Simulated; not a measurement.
## Single-point calculation of CoSi (part 1 of 2)

The run: single-point calculation of CoSi (P2₁3, 16 atoms in the cell). Method and program: DFT, PBE, plane waves, PAW, spin-polarised.

The structure derives from an entry of the Crystallography Open Database. Figures and captions count atoms from 1; the log counts them from 0 in places.

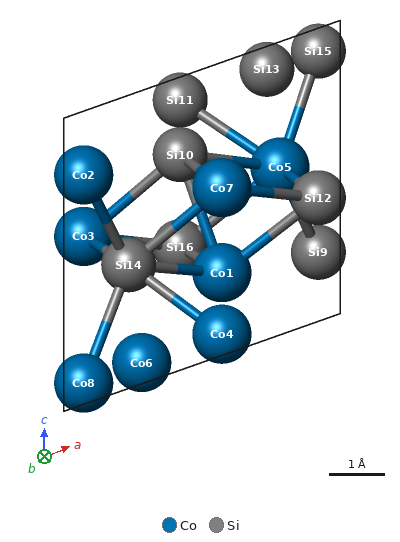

Figure 1. The input geometry (ball-and-stick view of the cell of the calculation, along the b axis; atoms are numbered from 1 in the order of the input). An atom can appear more than once, as a periodic image.

**The input**
```yaml
crystal:
  lattice:
    - [-4.43084907, 4.43084907, 0.0]
    - [0.0, 4.43084907, -4.43084907]
    - [-4.43084907, 0.0, -4.43084907]
  atoms:
    - { symbol: Co, position: [0.5725094558, 0.5725094558, 0.2824716326], spin: 3.0 }
    - { symbol: Co, position: [0.0725094558, 0.0725094558, 0.7824716326], spin: 3.0 }
    - { symbol: Co, position: [0.0725094558, 0.7824716326, 0.5725094558], spin: 3.0 }
    - { symbol: Co, position: [0.5725094558, 0.2824716326, 0.0725094558], spin: 3.0 }
    - { symbol: Co, position: [0.7824716326, 0.5725094558, 0.5725094558], spin: 3.0 }
    - { symbol: Co, position: [0.2824716326, 0.0725094558, 0.0725094558], spin: 3.0 }
    - { symbol: Co, position: [0.5725094558, 0.0725094558, 0.5725094558], spin: 3.0 }
    - { symbol: Co, position: [0.0725094558, 0.5725094558, 0.0725094558], spin: 3.0 }
    - { symbol: Si, position: [0.9215798552, 0.9215798552, 0.2352604344] }
    - { symbol: Si, position: [0.4215798552, 0.4215798552, 0.7352604344] }
    - { symbol: Si, position: [0.4215798552, 0.7352604344, 0.9215798552] }
    - { symbol: Si, position: [0.9215798552, 0.2352604344, 0.4215798552] }
    - { symbol: Si, position: [0.7352604344, 0.9215798552, 0.9215798552] }
    - { symbol: Si, position: [0.2352604344, 0.4215798552, 0.4215798552] }
    - { symbol: Si, position: [0.9215798552, 0.4215798552, 0.9215798552] }
    - { symbol: Si, position: [0.4215798552, 0.9215798552, 0.4215798552] }
kpoints:
  mp_grid: { grid: [8, 8, 8] }
hamiltonian:
  xc: pbe
scf:
  occupations: { method: methfessel_paxton, width: 0.001 }
output:
  forces: true
  eigenvalues: true
  stress: true
magnetization:
  spin_polarized: true
```

Command:
```bash
dft run input.yaml --threads 2 --pin off --max-ram 5120MiB --backend cpu --events-out ev --progress --plain --runs-dir out
```

**The program's output**
```
Engine: dft, aarch64-unknown-linux-gnu
Pseudopotentials: kind: paw
Pseudopotential: Co, paw, valence charge 17, recommended cutoff 420 eV (normal), Co.paw
Pseudopotential: Si, paw, valence charge 4, recommended cutoff 420 eV (normal), Si.paw
Functional definition: PBE
  parameter kappa = 0.804
  parameter beta = 0.06672455060314922
  exchange = pbe_x(kappa = kappa, mu = beta*pi^2/3)
  correlation = pbe_c(beta = beta)
Crystal: 16 atoms, lattice volume = 173.977 Å³
Basis set: ecut = 420 eV, 3479 PW (Γ), exchange–correlation on 90×90×90 points (8 copies of the dense FFT grid, shifted against one another)
Bands: 116, of which v1, the nominal top of the filled ones, is band 84 counted from 1 (83 counted from 0)
Symmetry: 24 space group operations
Space group: P213 (ITA 198), of the structure as read, at distance tolerance 5.6e-5 Å
Magnetic group: BNS 198.9 (UNI 1511), of the structure as read, at distance tolerance 5.6e-5 Å
k-points: 35 of 512 (time reversal used)
Non-local potential: Co, projectors of the file, l = 0: 3, l = 1: 2, l = 2: 3, l = 3: 1
Non-local potential: Si, projectors of the file, l = 0: 2, l = 1: 2, l = 2: 2
PAW form: soft (Blöchl's): semilocal exchange-correlation on the pseudo side does not see the compensation charge
PAW one-centre angular grid: Co, 590 points (default); XC on 64 Gauss nodes
PAW one-centre angular grid: Si, 110 points (default); XC on 64 Gauss nodes
Initial density: superposition of atomic densities (chi_scale 0.1, normalization cell)
Starting moments: Σ|m| = 24 μB on 8 of 16 sites
Initial wavefunctions: pseudopotential atomic-orbital guess
Functional: x = pbe(κ = 0.804, μ = 0.2195149727645171), c = pbe(β = 0.06672455060314922)
SCF iter   1: F=—  HF=-46101.568661 eV  |F-HF|=—  |Δ(HF+E_count)|=         —  Δρ=2.74e-1 (↑2.74e-1 ↓1.80e-1)  dr2=1.12e1  dr2_m=8.08e1  M=3.926 μB ∫|m|=5.887 μB  β_m=0.30  ethr=3.10e-3  ⟨swp⟩=5.8  Hψ=30812  notcnv=0  defer=185
Mixer restart at iter 1: flushing history
preconditioner: auto → Kerker (q_TF=auto, 2.712 Å⁻¹)  [metal: Δε(μ)=0.000 eV  Ē_g=8.497 eV  σ=0.001 eV  W_gap=0.26  n_scr=58 (ndim 8)  ℏωp=28.7 eV  f_vac=0.000  D(μ)=41.75/eV (n_scr^D=868)]
spin=Collinear: Kerker preconditioning applied to the charge; magnetization (m = ρ↑ − ρ↓) channel mixes plain (no charge-response kernel on spin).
SCF iter   2: F=—  HF=-46096.442696 eV  |F-HF|=—  |Δ(HF+E_count)|=    5.13e0  Δρ=2.05e-1 (↑1.93e-1 ↓2.05e-1)  dr2=2.09e0  dr2_m=6.26e1  M=1.145 μB ∫|m|=2.951 μB  β_m=0.65  ethr=3.10e-3  ⟨swp⟩=2.2  Hψ=13304  notcnv=0  defer=1214
preconditioner: auto → Resta (q_TF=auto, 2.712 Å⁻¹)  ε∞=12.5  [insulator: Δε(μ)=0.003 eV  Ē_g=8.474 eV  σ=0.001 eV  W_gap=0.89  n_scr=58 (ndim 8)  ℏωp=28.7 eV  f_vac=0.000  D(μ)=25.05/eV (n_scr^D=386)  ε∞_Penn≈12.5]
spin=Collinear: Resta preconditioning applied to the charge; magnetization (m = ρ↑ − ρ↓) channel mixes plain (no charge-response kernel on spin).
SCF iter   3: F=—  HF=-46109.076135 eV  |F-HF|=—  |Δ(HF+E_count)|=    1.26e1  Δρ=8.98e-2 (↑8.98e-2 ↓1.77e-2)  dr2=6.73e0  dr2_m=3.01e0  M=0.121 μB ∫|m|=0.800 μB  β_m=0.68  ethr=1.24e-3  ⟨swp⟩=3.0  Hψ=17641  notcnv=0  defer=1214
SCF iter   4: F=—  HF=-46105.841976 eV  |F-HF|=—  |Δ(HF+E_count)|=    3.23e0  Δρ=4.37e-2 (↑4.37e-2 ↓1.11e-2)  dr2=2.03e0  dr2_m=1.11e0  M=-0.121 μB ∫|m|=0.201 μB  β_m=0.66  ethr=1.24e-3  ⟨swp⟩=3.0  Hψ=16952  notcnv=0  defer=1222
SCF iter   5: F=—  HF=-46105.422340 eV  |F-HF|=—  |Δ(HF+E_count)|=   4.20e-1  Δρ=6.94e-3 (↑3.55e-3 ↓6.94e-3)  dr2=2.44e-1  dr2_m=6.21e-3  M=0.031 μB ∫|m|=0.141 μB  β_m=0.78  ethr=1.21e-3  ⟨swp⟩=1.5  Hψ=9288  notcnv=0  defer=1222
SCF iter   6: F=—  HF=-46105.373903 eV  |F-HF|=—  |Δ(HF+E_count)|=   4.84e-2  Δρ=4.07e-3 (↑4.07e-3 ↓1.91e-3)  dr2=3.23e-2  dr2_m=2.02e-3  M=0.000 μB ∫|m|=0.035 μB  β_m=0.89  ethr=1.45e-4  ⟨swp⟩=2.1  Hψ=11806  notcnv=0  defer=1219
SCF iter   7: F=—  HF=-46105.379259 eV  |F-HF|=—  |Δ(HF+E_count)|=   5.36e-3  Δρ=2.68e-3 (↑4.09e-4 ↓2.68e-3)  dr2=7.28e-3  dr2_m=2.95e-3  M=-0.000 μB ∫|m|=0.012 μB  β_m=0.94  ethr=1.93e-5  ⟨swp⟩=2.2  Hψ=11115  notcnv=0  defer=1216
SCF iter   8: F=—  HF=-46105.379237 eV  |F-HF|=—  |Δ(HF+E_count)|=   2.23e-5  Δρ=7.59e-4 (↑4.83e-4 ↓7.59e-4)  dr2=9.63e-5  dr2_m=6.06e-4  M=-0.000 μB ∫|m|=0.007 μB  β_m=0.97  ethr=4.33e-6  ⟨swp⟩=2.0  Hψ=11259  notcnv=0  defer=1214
SCF iter   9: F=—  HF=-46105.379232 eV  |F-HF|=—  |Δ(HF+E_count)|=   4.15e-6  Δρ=8.67e-5 (↑8.61e-5 ↓8.67e-5)  dr2=6.54e-7  dr2_m=1.16e-5  M=0.000 μB ∫|m|=0.001 μB  β_m=0.99  ethr=5.73e-8  ⟨swp⟩=2.0  Hψ=15098  notcnv=0  defer=1214
SCF iter  10: F=—  HF=-46105.379233 eV  |F-HF|=—  |Δ(HF+E_count)|=         —  Δρ=2.52e-5 (↑1.83e-5 ↓2.52e-5)  dr2=2.52e-6  dr2_m=2.23e-8  M=0.000 μB ∫|m|=0.000 μB  β_m=0.99  ethr=3.89e-10  ⟨swp⟩=2.0  Hψ=11757  notcnv=0  defer=1214
Mixer restart at iter 10: flushing history
iteration 10: the input's own smearing fills from here on; a Gaussian of 0.001 eV has filled iterations ahead of it
SCF iter  11: F=—  HF=-46105.379235 eV  |F-HF|=—  |Δ(HF+E_count)|=   2.39e-6  S|Δr|=    0.00e0  Δρ=7.00e-5 (↑7.00e-5 ↓6.81e-5)  dr2=2.06e-5  dr2_m=1.61e-9  M=0.000 μB ∫|m|=0.000 μB  β_m=0.99  ethr=3.89e-10  ⟨swp⟩=2.7  Hψ=14156  notcnv=0  defer=1214
SCF iter  12: F=—  HF=-46105.379233 eV  |F-HF|=—  |Δ(HF+E_count)|=   2.67e-6  S|Δr|=    0.00e0  Δρ=3.98e-6 (↑2.52e-6 ↓3.98e-6)  dr2=4.88e-8  dr2_m=9.11e-10  M=0.000 μB ∫|m|=0.000 μB  β_m=0.90  ethr=5.95e-11  ⟨swp⟩=9.9  Hψ=44260  notcnv=0
SCF iter  13: F=—  HF=-46105.379233 eV  |F-HF|=—  |Δ(HF+E_count)|=   4.56e-9  S|Δr|=    0.00e0  Δρ=2.96e-6 (↑2.96e-6 ↓2.22e-6)  dr2=3.06e-8  dr2_m=2.31e-10  M=0.000 μB ∫|m|=0.000 μB  β_m=0.95  ethr=2.91e-11  ⟨swp⟩=3.0  Hψ=20160  notcnv=0
SCF iter  14: F=-46105.379233 eV  HF=-46105.379233 eV  |F-HF|=3.49e-9  |Δ(HF+E_count)|=   2.66e-9  S|Δr|=    0.00e0  Δρ=1.08e-6 (↑1.08e-6 ↓7.96e-7)  dr2=3.33e-9  dr2_m=4.13e-11  M=0.000 μB ∫|m|=0.000 μB  ethr=1.82e-11  ⟨swp⟩=2.0  Hψ=14287  notcnv=0
SCF 1 converged in 14 iterations: F = -46105.379233 eV  dr2 = 3.33e-9
  greatest PAW one-centre occupation: 1.000 electrons in one spin orbital (limit 2), on the Co atom at site 5 (counted from 0), in its partial waves of l = 1
```

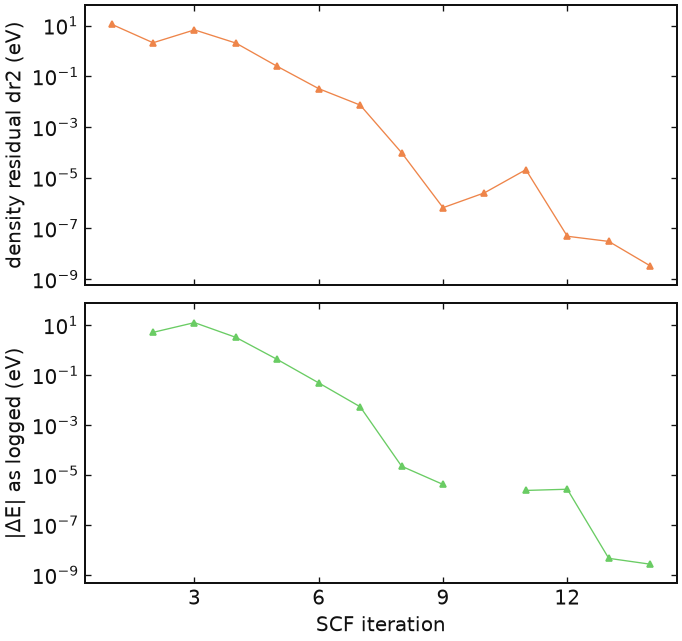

Figure 2. Convergence of the self-consistent field: density residual dr2 and size of the energy change against the SCF iteration. The residual falls unevenly and jumps up by a factor of two or more 3 times on the way down.

```
WARN: the starting moments were not kept: the SCF closed with an absolute magnetisation of 1.1e-5 μB, where they sum to 24 μB in size (8 sites). That is at most 0.1 of that sum. Measured as dr2_m measures the in/out step, that magnetisation stands 1.5e-11 eV from none, at or under the dr2_threshold of 1.0e-7 eV: it is no larger than a step whose dr2_m would equal this threshold. The system may hold no moment; this SCF shows only that its start led to no more than that. To try another start: raise the starting moments (crystal.atoms[].spin, magnetization.per_species, magnetization.initial_magnetization, or on a non-collinear deck that types none of these the spinor_matrix: blocks that start its atoms; where the total moment is fixed, keep their sum and leave initial_magnetization as it is; typed ones take the place of any that the run laid by itself, positive ones on a crystal's lanthanoids without a Hubbard term where scf.initial_density.shell_occupations: [] is typed) or, if the notice of its spin-set hold's release reads "site moments contracting" or "site moments show no strong build", lengthen the hold (scf.mixing.spin_hold: { on: { confirm: 4 } }). Each may lead to a state that holds a moment. A second SCF, from the converged charge density, with the starting moments and any scf.initial_density.shell_occupations laid on it anew, would have followed, and was not run: the deck does not ask for one (magnetization.retry_lost_moments is false, the default). To let it run, set magnetization.retry_lost_moments: true and run the deck again, where that key's refused combinations let it; where memory then withholds it, that run's warning says so.
this state was not tested for a lower state beside it, because cold or Methfessel-Paxton smearing, or corrected tetrahedra, fill the levels in a way that the test cannot read (fill_not_monotonic; see scf.lower_state_search)
SCF converged after 14 iterations
Magnetization: 0.0000 μB (84.0000 up, 84.0000 down)
Absolute magnetization: 0.0000 μB (∫|ρ↑−ρ↓|, with the PAW one-centre terms)
Spin contamination: 0.0000 ħ² per cell (⟨S²⟩ above its minimum at these occupations)
Per-site moments (μB) at R_I (Å): [(-6.91792016652867e-7, 0.9555995914731763), (-6.917920164819858e-7, 0.9555995914731763), (-6.917920167258246e-7, 0.9555995914731763), (-6.917920165168861e-7, 0.9555995914731765), (-6.917920165044805e-7, 0.9555995914731762), (-6.917920164684562e-7, 0.9555995914731765), (-6.917920162328168e-7, 0.955599591473176), (-6.917920166181283e-7, 0.955599591473176), (2.579769124586702e-7, 0.9555995914731763), (2.5797691240580343e-7, 0.9555995914731763), (2.57976912198294e-7, 0.9555995914731765), (2.579769122258737e-7, 0.9555995914731763), (2.5797691244923134e-7, 0.9555995914731765), (2.5797691236976033e-7, 0.9555995914731762), (2.579769123784013e-7, 0.955599591473176), (2.579769124391299e-7, 0.955599591473176)]
Free energy (F): -46105.379233 eV
Harris-Foulkes:  -46105.379233 eV  (|F-HF|=3.49e-9)
Internal energy: -46105.379233 eV  (E = F + TS)
E sigma→0 (E₀):  -46105.379233 eV
Fermi energy:    16.681170 eV
Step filling:    the computed levels leave a gap of 0.0116 eV = 11.6 smearing widths at the electron count; against every level under it full and every level over it empty, smearing changes F+E_penalty+E_count by +1.31e-17 meV and its σ→0 estimate by -2.11e-16 meV
```

The run behind this (16 atoms in its input) took 3.4 min on 2 threads of Arm Neoverse V1, with a peak memory of 1.3 GiB. The host was shared, and the program was a development build.
